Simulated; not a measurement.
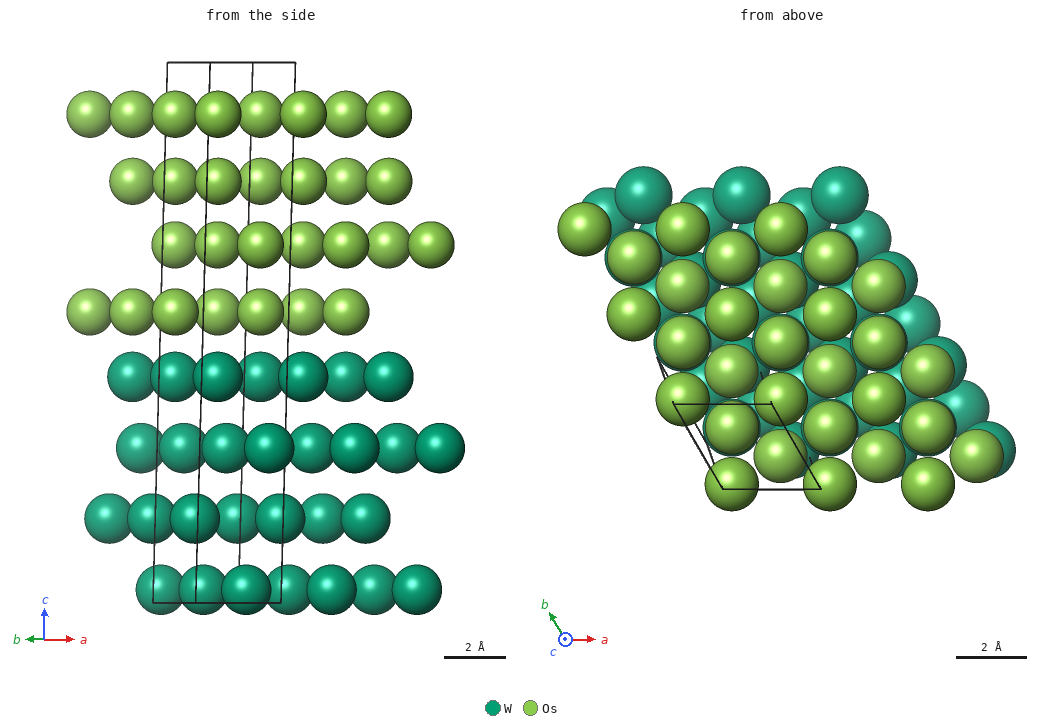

A spheres-only picture of a periodic stack of two materials, seen from the side and from above; the box is the simulation cell in a reduced setting, and 3×3 cells are drawn in the plane (a layer on the cell's face shows at both ends).

Q: State the materials and surface orientations.

A: W (1 1 1) (Fm-3m, 4 atoms) and Os (1 1 1) (Fm-3m, 4 atoms).

Q: Give the in-plane cell and the period of the stack.

A: The in-plane vectors are 2.83 and 2.83 Å long, those of W, to which Os is strained; the stack repeats after 17.9 Å.

The atoms and the stacking vector were relaxed with DFT PBEsol, scalar-relativistic, plane waves, PAW, the in-plane cell held. The two parents, named as they started, are listed structures, not always the stable forms, and thin layers can change their stacking on relaxation.

Time and hardware: the PBEsol cell relaxation behind this (8 atoms in its input) took 5.1 min of wall time on one thread (processor not recorded). The program was a development build.
